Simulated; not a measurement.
# The substitutional impurity Mo_Al in AlN (F-43m) at charge 0, part 2 of 2

Aim: the structure, spin and electronic states of Mo_Al in AlN (F-43m) with charge 0. The model is a cell of 54 host atoms with 1 Al taken out and 1 Mo put in.

Plane-wave PAW DFT, r2SCAN; relaxation and single points of a defect supercell.

So far: Set-up; Geometry, r2SCAN.

## Step 2: Geometry, r2SCAN (continued)

Level of this step: plane-wave PAW DFT, r2SCAN; relaxation of all atoms of a defect supercell; PAW set soft_1.

Step by step:

| step | energy less that of the first step (eV) | largest force component (eV/Å) |
| --- | --- | --- |
| 1 | 0.0000 | 3.0958 |
| 2 | -2.0139 | 1.4405 |
| 3 | -2.6064 | 1.1329 |
| 4 | -2.7659 | 0.8071 |
| 5 | -2.8460 | 0.3167 |
| 6 | -2.8793 | 0.2874 |
| 7 | -2.8790 | 0.4694 |
| 8 | -2.8969 | 0.0289 |
| 9 | -2.8975 | 0.0170 |

Relaxation step 7 was tried and not accepted.

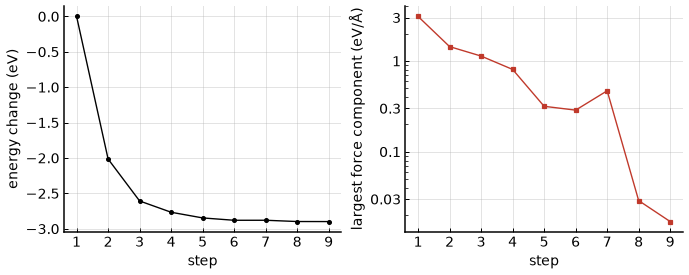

Energy and largest force along the relaxation.

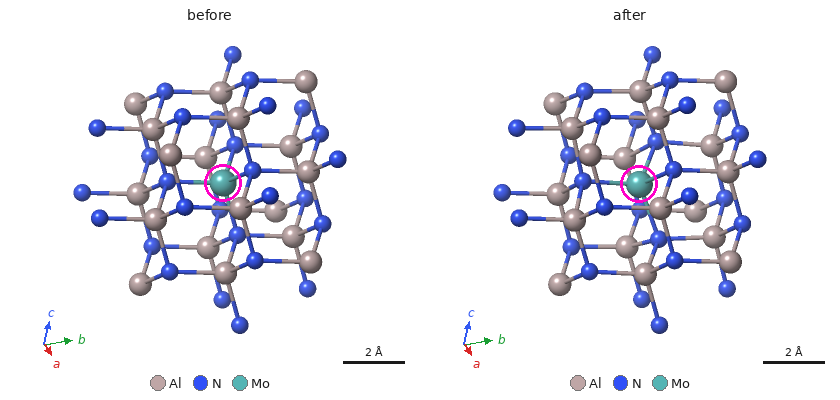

Before and after: the atoms that start within 5 Å of the centre. Mo35, which moves most, is ringed if it is among them.

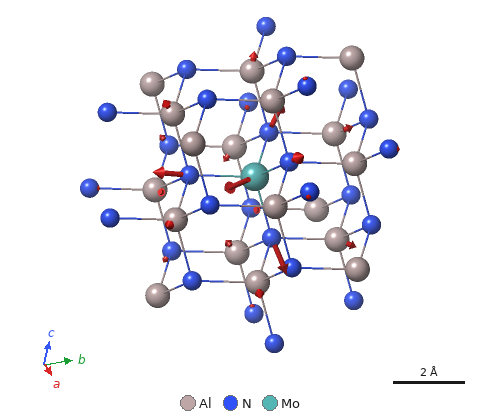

Displacements in the relaxation from the typed sites near the centre, exaggerated, the mean shift taken out; the longest in the cell stands for 0.21 Å.

The atoms that moved most (Å, from the sites as typed, ahead of the random displacement, the mean shift of all atoms taken out):

| atom | dx | dy | dz | length |
| --- | --- | --- | --- | --- |
| Mo35 | -0.124 | -0.118 | -0.120 | 0.209 |
| N34 | -0.071 | -0.070 | 0.112 | 0.150 |
| N30 | -0.071 | 0.111 | -0.070 | 0.150 |
| N18 | 0.112 | -0.068 | -0.068 | 0.148 |
| N36 | 0.054 | 0.050 | 0.051 | 0.090 |
| Al51 | -0.022 | 0.016 | 0.041 | 0.050 |
| Al47 | -0.022 | 0.041 | 0.016 | 0.049 |
| Al21 | 0.015 | -0.022 | 0.041 | 0.049 |

The largest force component ends at 0.0170 eV/Å, within the tolerance of 0.02 eV/Å. The energy fell by 2.90 eV, counted from the randomly displaced start.

Neighbours of Mo35 at the end:

| atom | distance (Å) |
| --- | --- |
| N30 | 1.979 |
| N34 | 1.981 |
| N18 | 1.983 |
| N36 | 2.191 |
| Al17 | 2.915 |
| Al29 | 2.915 |
| Al33 | 2.915 |
| Al47 | 3.139 |
| Al51 | 3.140 |
| Al25 | 3.141 |
| Al21 | 3.144 |
| Al13 | 3.144 |
| Al5 | 3.145 |

## Step 3: Single point

Defect states can disperse in a cell of this size, so the energy is taken again at a 2×2×2 shifted mesh, on the relaxed structure. This run also reports how far each state near the gap is spread, and the spin density at the nuclei.

The sampling is now a 2×2×2 shifted mesh.

The input, q0_M1.point/input.yaml:

```yaml
crystal:
  checkpoint: "../q0_M1.relax.run"
  host: checkpoint
basis:
  ecutwfc: 500
  xc_grid: 2
hamiltonian:
  xc: r2scan
  pseudopotentials: { kind: paw, paw: { folder: soft_1 } }
kpoints:
  mp_grid: { grid: [2, 2, 2], shift: [0.5, 0.5, 0.5] }
magnetization:
  spin_polarized: true
  initial_magnetization: 1
  spin_locking: { lock_magnetization: hard }
scf:
  occupations: { method: fermi_dirac, width: 0.01 }
  max_iter: 60
output:
  forces: true
  eigenvalues: true
  charged_corrections:
    epsilon: 4.64
    static_epsilon: 8.51
    defect_position: [0.333333, 0.666667, 0.666667]
  eigenstates: { localisation: true }
  populations: true
  efg: {}
checkpoint:
  read: "../q0_M1.relax.run"
  write: "../q0_M1.point.run"
  compress: false
  write_wavefunctions: false
  write_every: 100000
```

Launch:

```sh
$ dft run input.yaml --threads 4 --pin off --max-ram 7536MiB --backend cpu --events-out ev --progress --plain --runs-dir out
```

Numbers of over 12 decimals in the logs are rounded to 6 here.

What it wrote:

```text
[...]
crystal.checkpoint: the structure is that of <dir>, a `relax` run, at its step 9: its result, under r2scan at a charge of 0 e; 54 atoms read, 1 with a starting moment; crystal.structure_sha256 for this input is
Mo: output.efg is read without spin–orbit coupling, which moves field gradients at and beside such atoms by some per cent and up to a factor of two; PAW files take it under magnetization.noncollinear and magnetization.spin_orbit
[...]
Crystal: 54 atoms, lattice volume = 563.102 Å³
Basis set: ecut = 500 eV, 14331 PW (Γ), exchange–correlation on 144×144×144 points (8 copies of the dense FFT grid, shifted against one another)
Bands: 168, of which v1, the nominal top of the filled ones, is band 114 counted from 1 (113 counted from 0)
Symmetry: 1 space group operations
[...]
k-points: 4 of 8 (time reversal used)
[...]
Stability of the state it starts from, as read at its close in the collinear treatment: not read, because the mixer in use, unlike msr1, does not test its closes by its own steps (another_mixer); its run was given moments
Starting moments: Σ|m| = 1 μB on 1 of 54 sites; this step starts from the density that it was given
[...]
SCF iter  10: F=-29489.168114 eV  HF=-29489.168114 eV  |F-HF|=3.13e-10  |Δ(HF+E_count)|=   2.84e-8  Δρ=1.35e-6 (↑1.28e-6 ↓1.35e-6)  dr2=2.63e-8  dr2_τ=3.47e-10  dr2_m=5.28e-10  M=1.000 μB ∫|m|=2.301 μB  ethr=4.41e-11  ⟨swp⟩=6.9  Hψ=4714  notcnv=0
SCF 1 converged in 10 iterations: F = -29489.168114 eV  dr2 = 2.63e-8
[...]
this state was not tested for a lower state beside it, because the mixer in use, unlike msr1, does not test its closes by its own steps (another_mixer; see scf.mixing.algorithm and scf.lower_state_search)
SCF converged after 10 iterations
Magnetization: 1.0000 μB (114.0000 up, 113.0000 down)
Absolute magnetization: 2.3410 μB (∫|ρ↑−ρ↓|, with the PAW one-centre terms)
[...]
Per-site moments (μB) at R_I (Å): [(-5.594029525656734e-5, 0.780408), (-0.000868174, 0.777648), (-0.000731076, 0.772683), [... 51 left out ...]
Free energy (F): -29489.168114 eV
[...]
Internal energy: -29489.168114 eV  (E = F + TS)
E sigma→0 (E₀):  -29489.168114 eV
Fermi energy:    10.442310 (↑ 10.065178, ↓ 10.573864) eV
[...]
--- Forces (eV/Å), atoms counted from 1 ---
  atom   1  Al     0.04636455     0.03680245     0.03849665
  atom   2  N     -0.04052403    -0.02494242    -0.02465918
  [... 14 atoms left out ...]
  atom  17  Al     0.07464333    -0.02517321    -0.02173310
  atom  18  N     -0.12983131     0.02112818     0.02219617
  [... 10 atoms left out ...]
  atom  29  Al    -0.01106619     0.07002546    -0.00281321
  atom  30  N      0.01653615    -0.11169371     0.01390204
  atom  31  Al     0.03700051     0.03779048     0.00592615
  [... 1 atom left out ...]
  atom  33  Al    -0.01204867    -0.00868150     0.07687149
  atom  34  N      0.02294771     0.02066131    -0.11928812
  atom  35  Mo     0.11458172     0.07362405     0.10406835
  atom  36  N     -0.09948956    -0.08172391    -0.08551685
  [... 16 atoms left out ...]
  atom  53  Al     0.00775996     0.03281312     0.03806329
  [... 1 atom left out ...]
  max |Σ_I F_I| component: 9.16e-3 eV/Å
--- PAW observables at the nuclei: V_zz in 10²¹ V/m², potentials from the cell's mean, atoms counted from 1 ---
  [... 32 lines on atoms farther from the defect left out ...]
  atom  17  Al V_zz =    +0.806033   η = 0.2573   by run symmetry: allowed
            electrostatic potential = -1231.257902 V   contact ρ = 10107.927651 e/Å³   contact ρ_s (e/Å³): all electrons +0.176530, valence +0.172536
  atom  18  N  V_zz =    -1.057207   η = 0.1176   by run symmetry: allowed
[...]
atom  29  Al V_zz =    +0.834246   η = 0.2791   by run symmetry: allowed
[...]
atom  30  N  V_zz =    -1.024080   η = 0.1947   by run symmetry: allowed
[...]
atom  31  Al V_zz =    +0.434636   η = 0.9576   by run symmetry: allowed
[...]
atom  33  Al V_zz =    +0.827869   η = 0.2687   by run symmetry: allowed
[...]
atom  34  N  V_zz =    -1.035474   η = 0.1649   by run symmetry: allowed
[...]
atom  35  Mo V_zz =   -14.393290   η = 0.0072   by run symmetry: allowed
[...]
atom  36  N  V_zz =    +0.727103   η = 0.0040   by run symmetry: allowed
[...]
atom  53  Al V_zz =    +0.429681   η = 0.9258   by run symmetry: allowed
[...]
--- Band table (eV; the first three rows and the last of 8) ---
[...]
[... further k-points left out ...]
--- Löwdin populations: 54 sites ---
  site symbol       q [e]    m [muB]
     0     Al      1.8869    -0.0009
     1      N      6.0482    -0.0012
  [... 14 atoms left out ...]
    16     Al      1.9395    -0.0500
    17      N      5.9061     0.0097
  [... 10 atoms left out ...]
    28     Al      1.9391    -0.0493
    29      N      5.9049     0.0104
    30     Al      1.9075     0.0014
  [... 1 atom left out ...]
    32     Al      1.9392    -0.0494
    33      N      5.9051     0.0102
    34     Mo     12.9705     1.3549
    35      N      5.9998    -0.0739
  [... 16 atoms left out ...]
    52     Al      1.9076     0.0016
  [... 1 atom left out ...]
  spilling = 0.007897 (of n_electrons = 227.000000)
```

Wall time 1.8 min (4 threads of Arm Neoverse V1, shared host); peak memory 3.1 GiB.

The column dr2 measures how far the density is from self-consistency, as an energy; F and HF (Harris–Foulkes) agree once it is small.

Under r2SCAN at a 2×2×2 shifted mesh the largest force component on this structure is 0.13 eV/Å, so it isn't at rest in these settings.

From eigenstates.tsv, first k-point; energies on the run's zero. The participation number counts the atoms that a state is spread over, of 54; bands count from 0.

| spin | band | energy (eV) | occupation | participation | largest share on | share |
| --- | --- | --- | --- | --- | --- | --- |
| down | 107 | 6.673 | 1.00 | 27.7 | N54 | 0.06 |
| down | 108 | 6.765 | 1.00 | 30.9 | N24 | 0.06 |
| down | 109 | 6.766 | 1.00 | 30.8 | N54 | 0.07 |
| down | 110 | 6.988 | 1.00 | 24.9 | N54 | 0.07 |
| down | 111 | 6.989 | 1.00 | 24.8 | N54 | 0.07 |
| down | 112 | 10.141 | 1.00 | 6.9 | Mo35 | 0.34 |
| down | 113 | 11.245 | 0.00 | 3.6 | Mo35 | 0.52 |
| down | 114 | 11.252 | 0.00 | 3.6 | Mo35 | 0.52 |
| down | 115 | 11.618 | 0.00 | 4.7 | Mo35 | 0.44 |
| down | 116 | 11.620 | 0.00 | 4.7 | Mo35 | 0.43 |
| down | 117 | 12.210 | 0.00 | 46.9 | Al9 | 0.04 |
| up | 108 | 6.761 | 1.00 | 29.7 | N24 | 0.06 |
| up | 109 | 6.762 | 1.00 | 29.5 | N54 | 0.07 |
| up | 110 | 6.988 | 1.00 | 24.3 | N32 | 0.07 |
| up | 111 | 6.988 | 1.00 | 24.2 | N24 | 0.07 |
| up | 112 | 9.303 | 1.00 | 2.5 | Mo35 | 0.62 |
| up | 113 | 9.309 | 1.00 | 2.5 | Mo35 | 0.62 |
| up | 114 | 11.226 | 0.00 | 5.7 | Mo35 | 0.39 |
| up | 115 | 11.229 | 0.00 | 5.7 | Mo35 | 0.39 |
| up | 116 | 11.280 | 0.00 | 6.0 | Mo35 | 0.38 |
| up | 117 | 12.231 | 0.00 | 46.8 | Al9 | 0.04 |
| up | 118 | 12.409 | 0.00 | 50.7 | Mo35 | 0.03 |

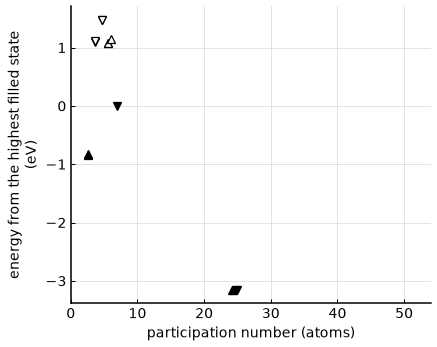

States next to the filling edge at the first k-point: energy against spread. Filled marks are occupied, open marks empty; triangles up and down are the spins.

Under r2SCAN at the first k-point of a 2×2×2 shifted mesh, the highest filled state is spin down, spread over 7 of 54 atoms, and the lowest empty one, 1.08 eV above it, is spin up, spread over 6 of 54 atoms.

Löwdin populations of the atoms near the centre, and their excess over far atoms of the same element, which can also hold differences between inequivalent host sites (the log counts sites from 0):

| atom | distance from the centre (Å) | electrons | excess |
| --- | --- | --- | --- |
| Mo35 | 0.21 | 12.971 | - |
| N36 | 1.98 | 6.000 | -0.050 |
| N30 | 2.03 | 5.905 | -0.145 |
| N18 | 2.04 | 5.906 | -0.144 |
| N34 | 2.04 | 5.905 | -0.145 |
| Al17 | 3.08 | 1.939 | 0.051 |
| Al29 | 3.08 | 1.939 | 0.051 |
| Al33 | 3.08 | 1.939 | 0.051 |

The largest moments in the atoms' spheres: Mo35 0.77, N36 -0.03, N16 -0.02, N12 -0.02, N28 -0.02, N30 0.01 μB.

From the caveats of place-levels on the r2SCAN run of this state at a 2×2×2 shifted mesh, each cut to its opening words:

- charge 0 (1 μB): its alignment with the host at atomic sites is doubtful: the mean over the far sites moves by +0.0768 eV from their farther parts to their nearer, more than [...]
- charge 0 (1 μB): flagged: stability check not made

## Step 4: Outcome

| Property | Result |
| --- | --- |
| charge | 0 |
| total moment | 1.00 μB, locked in the input |
| energy over the lowest state of this charge, uncorrected | 0.23 eV |
| energy gained in the first finished relaxation of this state as set up | 2.90 eV, from the randomly displaced start |
| largest displacement from the ideal sites | 0.21 Å |
| neighbours of Mo35 | N 1.98, N 1.98, N 1.98, N 2.19, Al 2.91, Al 2.92, Al 2.92 Å |
| move of Mo35 off its site | 0.21 Å |
| highest filled state at the first k-point | spin down, spread over 7 of 54 atoms |
| lowest empty state at the first k-point | 1.08 eV above it, spin up, spread over 6 of 54 atoms |
| largest moment in an atom's sphere | 0.77 μB on Mo35 |

**Reading.** At charge 0 the cell relaxes by 2.90 eV from its start (a figure that depends in part on that start) in its first finished relaxation; after the last one (r2SCAN) atoms stand up to 0.21 Å from the ideal sites; at the first k-point the highest filled state is spread over 7 of 54 atoms and the lowest empty one lies 1.08 eV above it. place-levels (r2SCAN) holds charge 0 at 3 μB (lowest) and 1 μB (0.23 eV over the lowest), and puts (+1/0) at 3.11 eV and (0/−1) at 3.79 eV above the valence top, with a gap of 3.92 eV. Another run of this charge, with another spin or start, lies 0.23 eV lower under r2SCAN at a 2×2×2 shifted mesh, so this is not the ground state. The energy fell by 2.898 eV from the randomly displaced start; against the sites as typed, Mo35 ends farthest off, by 0.21 Å, once the mean shift is taken out. What this leaves open: r2SCAN makes the gap too small and tends to spread out bound carriers; force components of up to 0.13 eV/Å remain in a run at the final settings.

[Logs are printed without paths, hosts, clocks, repeated set-up lines and the standing remarks that a program may print on its own settings, such as how far it seeks lower states.]

[Hosts, paths, dates, database ids (printed as entryN), source tags and the programs' standing remarks are cut or masked in the printed files.]

[A defect's name tells the site on which it was built; relaxed atoms can leave that site.]

[For some hosts the program warned that the k-mesh of the response run may be too coarse for force constants and the static dielectric constant; such warnings are not shown here.]
